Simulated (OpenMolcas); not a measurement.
# H2Se (hydrogen selenide), step by step, part 2 of 2

OpenMolcas 26.06. The steps go on from the part before.

### 5 The energy along one coordinate at MC-PDFT[tBLYP](8,6)/def2-SVP (hybrid share 0.25) (run 13)

File step13.input:

```
>>> COPY $CurrDir/step2.RasOrb $Project.RasOrb
>>> ForEach K in (1, 2, 3, 4, 5, 6, 7, 8)

&GATEWAY
 Coord=$CurrDir/point$K.xyz
 Basis=def2-SVP
 Group=NoSym

&SEWARD

&RASSCF
 FileOrb=$Project.RasOrb
 Spin=1
 Nactel=8 0 0
 Inactive=14
 Ras2=6
 OrbListing=Nothing
 OrbAppear=Compact

&MCPDFT
 KSDFT=T:BLYP
 Lambda=0.25
>>> EndDo
```

The run is started by

```console
$ export MOLCAS_MEM=1860
$ pymolcas step13.input > step13.log
```

What it wrote:

```text
--- Start Module: gateway ---

                                              &GATEWAY

                       available to each process: 1.9 GB of memory, 1 thread

++    Symmetry information:
      ---------------------

                    Character Table for C1

                             E
                    a        1  x, y, xy, Rz, z, xz, Ry, yz, Rx, I
--

++    Basis set information:
      ----------------------

      Basis set label: SE.DEF2-SVP.........

      Electronic valence basis set:
      ------------------
      Associated Effective Charge  34.000000 au
      Associated Actual Charge     34.000000 au
      Nuclear Model: Point charge

      Shell  nPrim  nBasis  Cartesian Spherical Contaminant
         s      14       5        X
         p      10       4        X
         d       6       3                 X

      Basis set label: H.DEF2-SVP.........

      Electronic valence basis set:
      ------------------
      Associated Effective Charge   1.000000 au
      Associated Actual Charge      1.000000 au
      Nuclear Model: Point charge

      Shell  nPrim  nBasis  Cartesian Spherical Contaminant
         s       4       2        X
         p       1       1        X
--

++    Molecular structure info:
      -------------------------

                    ************************************************
                    **** Cartesian Coordinates / bohr, angstrom ****
                    ************************************************

     Center  Label                x              y              z                     x              y              z
        1      SE1              1.059609      -0.519412       0.529513              0.560721      -0.274861       0.280206
        2      H2               0.085850       2.063354       0.271894              0.045430       1.091880       0.143880
        3      H3              -1.145229      -1.544570      -0.801327             -0.606029      -0.817351      -0.424044

                    ***************************************
                    *    InterNuclear Distances / bohr    *
                    ***************************************

               1 SE1           2 H2            3 H3
    1 SE1      0.000000
    2 H2       2.772229        0.000000
    3 H3       2.771893        3.960363        0.000000

                    *******************************************
                    *    InterNuclear Distances / angstrom    *
                    *******************************************

               1 SE1           2 H2            3 H3
    1 SE1      0.000000
    2 H2       1.467001        0.000000
    3 H3       1.466823        2.095734        0.000000

                    **************************************
                    *    Valence Bond Angles / degree    *
                    **************************************
                          Atom centers                 Phi
                      2 H2       1 SE1      3 H3        91.18
--

            Nuclear Potential Energy             24.78298460 au

--- Stop Module: gateway /rc=_RC_ALL_IS_WELL_ ---

--- Start Module: seward ---

                                              &SEWARD

                       available to each process: 1.9 GB of memory, 1 thread

               SEWARD will generate:
                  Multipole Moment integrals up to order  2
                  Kinetic Energy integrals
                  Nuclear Attraction integrals (point charge)
                  One-Electron Hamiltonian integrals
                  Velocity integrals
                  Orbital angular momentum around (  1.0205  -0.5003   0.5100 )
                  Velocity quadrupole around (  1.0205  -0.5003   0.5100 )
                  Two-Electron Repulsion integrals

                   Integrals are discarded if absolute value <: 1.00E-14
                   Integral cutoff threshold is set to       <: 1.00E-16

            Nuclear Potential Energy             24.78298460 au

      Basis set specifications :
      Symmetry species         a
      Basis functions           42

--- Stop Module: seward /rc=_RC_ALL_IS_WELL_ ---

--- Start Module: rasscf ---

                                              &RASSCF

                       available to each process: 1.9 GB of memory, 1 thread

      Header of the ONEINT file:
      --------------------------

      OrdInt status: non-squared

      Cartesian coordinates in angstrom:
      -----------------------------------------------------
      No.  Label        X            Y            Z
      -----------------------------------------------------
       1   SE1        0.56072100  -0.27486100   0.28020600
       2   H2         0.04543000   1.09188000   0.14388000
       3   H3        -0.60602900  -0.81735100  -0.42404400
      -----------------------------------------------------
      Nuclear repulsion energy =   24.78298460

++    Wave function specifications:
      -----------------------------

      Number of closed shell electrons          28
      Number of electrons in active shells       8
      Max number of holes in RAS1 space          0
      Max nr of electrons in RAS3 space          0
      Number of inactive orbitals               14
      Number of active orbitals                  6
      Number of secondary orbitals              22
      Spin quantum number                      0.0
      State symmetry                             1
--

++    Orbital specifications:
      -----------------------

[... 69 lines left out ...]
      Note: transformation to natural orbitals
[... 12 lines left out ...]
      Natural orbitals and occupation numbers for root  1
[... 20 lines left out ...]
      Final state energy(ies):
[... 45 lines left out ...]
      Natural orbitals for root   1 are written to the RASORB.1 file
[... 88 lines left out ...]
++    MC-PDFT RESULTS, STATE 0001
[... 238 lines left out ...]
                                         RASSCF iterations: Energy and convergence statistics
[... 22 lines left out ...]
      energy=   -2400.736145
[... 12 lines left out ...]
++    Final optimization conditions:
[... 17 lines left out ...]
      Von Neumann Entropy (Root   1) =  0.26832
[... 54 lines left out ...]
 ###    WARNING: Deprecation warning: KSDF should be replaced                ###
[... 112 lines left out ...]
::    MCPDFT root number  1 Total energy:  -2402.03218127
[... 220 lines left out ...]
      Note: transformation to natural orbitals
[... 9 lines left out ...]
      Natural orbitals and occupation numbers for root  1
[... 20 lines left out ...]
      Final state energy(ies):
[... 45 lines left out ...]
      Natural orbitals for root   1 are written to the RASORB.1 file
[... 88 lines left out ...]
++    MC-PDFT RESULTS, STATE 0001
[... 238 lines left out ...]
                                         RASSCF iterations: Energy and convergence statistics
[... 22 lines left out ...]
      energy=   -2400.682560
[... 12 lines left out ...]
++    Final optimization conditions:
[... 17 lines left out ...]
      Von Neumann Entropy (Root   1) =  0.51772
[... 53 lines left out ...]
 ###    WARNING: Deprecation warning: KSDF should be replaced                ###
[... 112 lines left out ...]
::    MCPDFT root number  1 Total energy:  -2401.97576670
[... 220 lines left out ...]
      Note: transformation to natural orbitals
[... 9 lines left out ...]
      Natural orbitals and occupation numbers for root  1
[... 20 lines left out ...]
      Final state energy(ies):
[... 45 lines left out ...]
      Natural orbitals for root   1 are written to the RASORB.1 file
[... 88 lines left out ...]
++    MC-PDFT RESULTS, STATE 0001
[... 238 lines left out ...]
                                         RASSCF iterations: Energy and convergence statistics
[... 22 lines left out ...]
      energy=   -2400.635097
[... 13 lines left out ...]
++    Final optimization conditions:
[... 17 lines left out ...]
      Von Neumann Entropy (Root   1) =  0.97733
[... 53 lines left out ...]
 ###    WARNING: Deprecation warning: KSDF should be replaced                ###
[... 112 lines left out ...]
::    MCPDFT root number  1 Total energy:  -2401.91982605
[... 220 lines left out ...]
      Note: transformation to natural orbitals
[... 10 lines left out ...]
      Natural orbitals and occupation numbers for root  1
[... 20 lines left out ...]
      Final state energy(ies):
[... 45 lines left out ...]
      Natural orbitals for root   1 are written to the RASORB.1 file
[... 87 lines left out ...]
++    MC-PDFT RESULTS, STATE 0001
[... 238 lines left out ...]
                                         RASSCF iterations: Energy and convergence statistics
[... 23 lines left out ...]
      energy=   -2400.626273
[... 13 lines left out ...]
++    Final optimization conditions:
[... 17 lines left out ...]
      Von Neumann Entropy (Root   1) =  1.11625
[... 1 line left out ...]
      Mulliken population analysis for root number:  1
      -----------------------------------------------

++    Molecular charges:
      ------------------

      Mulliken charges per centre
      ---------------------------

                SE1     H2      H3
      Total   34.0475  1.0003  0.9521

      N-E     -0.0475 -0.0003  0.0479

      Total electronic charge=   36.000000

      Total            charge=   -0.000000
--

      Expectation values of various properties for root number:  1
      -----------------------------------------------------------

++    Molecular properties:
      ---------------------

      Charge (e):
                      =   -0.0000
      Dipole Moment (debye):
      Origin of the operator (angstrom)=    1.5576   -2.9637    0.5391
                   X= -6.0466E-01               Y= -2.8809E-01               Z= -3.6573E-01           Total=  7.6313E-01
      Quadrupole Moment (debye*angstrom):
      Origin of the operator (angstrom)=    1.5576   -2.9637    0.5391
                  XX= -1.9580E+01              XY=  7.5377E-02              XZ=  1.6914E+00              YY= -1.9104E+01
                  YZ=  4.2448E-01              ZZ= -2.1642E+01
      In traceless form (debye*angstrom)
                  XX=  7.9292E-01              XY=  1.1307E-01              XZ=  2.5370E+00              YY=  1.5071E+00
                  YZ=  6.3672E-01              ZZ= -2.3000E+00
--

      Average orbitals are written to the RASORB file
      Natural orbitals for root   1 are written to the RASORB.1 file
      Spin density orbitals for root   1 are written to the SPDORB.1 file

--- Stop Module: rasscf /rc=_RC_ALL_IS_WELL_ ---

--- Start Module: mcpdft ---

                                              &MCPDFT

                       available to each process: 1.9 GB of memory, 1 thread

 ###############################################################################
 ###    WARNING: Deprecation warning: KSDF should be replaced                ###
 ###    with FUNC keyword                                                    ###
 ###############################################################################

++    Wave function specifications:
      -----------------------------

      Number of closed shell electrons          28
      Number of electrons in active shells       8
      Max number of holes in RAS1 space          0
      Max nr of electrons in RAS3 space          0
      Number of inactive orbitals               14
      Number of active orbitals                  6
      Number of secondary orbitals              22
      Spin quantum number                      0.0
      State symmetry                             1
      Number of CSFs                           105
      Number of RASSCF root(s) available         1
--

++    Orbital specifications:
      -----------------------

      Symmetry species                           1
                                                 a
      Frozen orbitals                            0
      Inactive orbitals                         14
      Active orbitals                            6
      RAS1 orbitals                              0
      RAS2 orbitals                              6
      RAS3 orbitals                              0
      Secondary orbitals                        22
      Deleted orbitals                           0
      Number of basis functions                 42
--

++    MCPDFT specifications:
      ----------------------

      Cholesky decomposition                     Off
      Type of calculation                        MC-PDFT
      On-Top Functional                          T:BLYP
      Exchange scaling factor                    1.00
      Correlation scaling factor                 1.00
      Wave function energy weight                0.25
--

      Numerical integration parameters
      --------------------------------
      Radial quadrature type:                         MHL
      Size of radial grid:                            75
      Lebedev angular grid:                           29
      Angular grid pruned with the crowding factor:  3.00E+00
                                 and fading factor:  6.00E+00
      Screening threshold for integral computation:   1.00E-11
      Radial quadrature accuracy:                     1.00E-25
      Maximum batch size:                             128
      AO values are stored on disk

++    DFT functional specifications:
      ------------------------------
      Using Libxc version: 6.2.2
      Please cite the following reference:
      S. Lehtola, C. Steigemann, M. J.T. Oliveira, and M. A.L. Marques.,  SoftwareX 7, 1–5 (2018) doi:10.1016/j.softx.2017.11.002

      * Becke 88
        - A. D. Becke.,  Phys. Rev. A 38, 3098 (1988) doi:10.1103/PhysRevA.38.3098
      * Lee, Yang & Parr
        - C. Lee, W. Yang, and R. G. Parr.,  Phys. Rev. B 37, 785 (1988) doi:10.1103/PhysRevB.37.785
        - B. Miehlich, A. Savin, H. Stoll, and H. Preuss.,  Chem. Phys. Lett. 157, 200 (1989) doi:10.1016/0009-2614(89)87234-3
--
   File JOBOLD not found -- use JOBIPH.
      The MO-coefficients are taken from the file:
      JOBIPH
 Reference MC-SCF energies taken from JOBIPH

++    MC-PDFT RESULTS, STATE 0001
      ---------------------------

      MCSCF reference energy                                            -2400.62627328

      Integrated total density:                                                 36.000
      Integrated alpha density before functional transformation:                18.000
      Integrated  beta density before functional transformation:                18.000
      Integrated alpha density  after functional transformation:                19.354
      Integrated  beta density  after functional transformation:                16.646
      Integrated alpha tau     before functional transformation:                 0.000
      Integrated  beta tau     before functional transformation:                 0.000
      Integrated alpha tau      after functional transformation:                 0.000
      Integrated  beta tau      after functional transformation:                 0.000
      NOTE:
      Densities after transformation are intermediate quantities
      and should not be interpreted as real spin densities

      Exchange energy scaling factor                                          1.000000
      Correlation energy scaling factor                                       1.000000

      Integrated alpha exchange energy                                      -43.691114
      Integrated beta  exchange energy                                      -42.570251
      Integrated  correlation   energy                                       -1.658144

      Nuclear Repulsion energy                                             16.46847888
      CASSCF contribution energy                                        -2314.41742342
      On-top energy                                                       -87.91950826

      Information for hybrid PDFT:
      Wave function percentage (Lambda*100)                                      25.00
      Wave function energy                                               -600.15656832
      PDFT energy                                                       -1801.75269876

      Total MCPDFT energy for state   1                                 -2401.90926708
--

::    MCPDFT root number  1 Total energy:  -2401.90926708

--- Stop Module: mcpdft /rc=_RC_ALL_IS_WELL_ ---

>>> END FOREACH

.##################.
.# Happy landing! #.
.##################.

    Timing: Wall=21.13 User=15.83 System=4.59
```

It took 22 s on 1 thread of AMD EPYC 7R43 (Zen 3), shared host; peak memory 0.38 GiB.

The scan, from its lowest point:

```csv
H2–Se1 (Å),energy (kJ/mol)
1.467,0.0
1.614,13.6
1.834,71.5
2.127,161.7
2.494,251.0
2.934,308.6
3.520,332.2
4.400,336.3
```

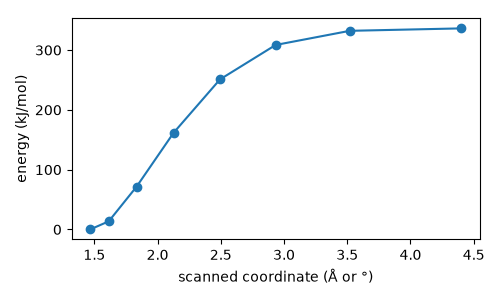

Energy along the scan.

### 6 The series

```csv
run,level,starting guess,task,partner,energy (Eh),dipole moment (D) of the reference,wall time
1,HF/def2-SVP,–,energy,base,-2400.705275,0.96,2.2 s
2,"CASSCF(8,6)/def2-SVP (2 states averaged)",orbitals of step 1,excited,base,-2400.734120,0.79,3.3 s
3,"DMRG(8,6)/def2-SVP (bond dimension 256)",orbitals of step 2,energy,base,-2400.741253,0.97,8.7 s
4,"PC-NEVPT2(8,6)/def2-SVP (pt2 variant PC-NEVPT2)",orbitals of step 2,energy,triplet,-2400.645666,0.02,3.3 s
5,"CASSCF(8,6)/def2-SVP (valence bond yes)",orbitals of step 2,energy,base,-2400.741253,0.97,2.9 s
6,"CASPT2[IPEA 0](8,6)/def2-SVP (casscf thresholds set, ipea shift 0 Eh, pt2 variant SS, 2 states averaged)",orbitals of step 2,excited,base,-2400.844061,0.79,2.9 s
7,"MC-PDFT[tLSDA](8,6)/def2-SVP",orbitals of step 2,energy,rattled,-2399.745821,0.98,3.3 s
8,"CASPT2(8,6)/def2-SVP (ipea shift 0.25 Eh, pt2 variant MS, 2 states averaged)",orbitals of step 2,excited,base,-2400.843339,0.79,3.3 s
9,"CASSCF(8,6)/def2-SVP (2 states averaged)",orbitals of step 2,excited,base,-2400.734119,0.79,2.9 s
10,"CASSCF(8,6)/def2-SVP (2 states averaged, root 2)",orbitals of step 2,optimise,base,not converged,–,2.2 min
11,"RASSCF(8,8)/def2-SVP (2 states averaged)",orbitals of step 2,excited,base,-2400.752526,0.78,12 s
12,"MC-PDFT[tBLYP](8,6)/def2-SVP (hybrid share 0.25)",orbitals of step 2,scan,base,-2402.037356,–,22 s
13,"MC-PDFT[tBLYP](8,6)/def2-SVP (hybrid share 0.25)",orbitals of step 2,scan,base,-2402.037356,–,22 s
```

### 7 What came out

What follows sums up all 2 parts.

| quantity | value |
| --- | --- |
| run 13, MC-PDFT[tBLYP](8,6)/def2-SVP: lowest energy of the scan | -2402.03736 Eh |

**Reading.** Below the HF energy at the same shape and in the same basis (def2-SVP): DMRG(8,6) -36.0 mEh; CASSCF(8,6) -36.0 mEh. Active-space methods hold only the correlation inside their space unless a perturbation or CI step follows. All runs together took 3.6 min, the longest 2.2 min. 1 of the 13 runs did not end normally.
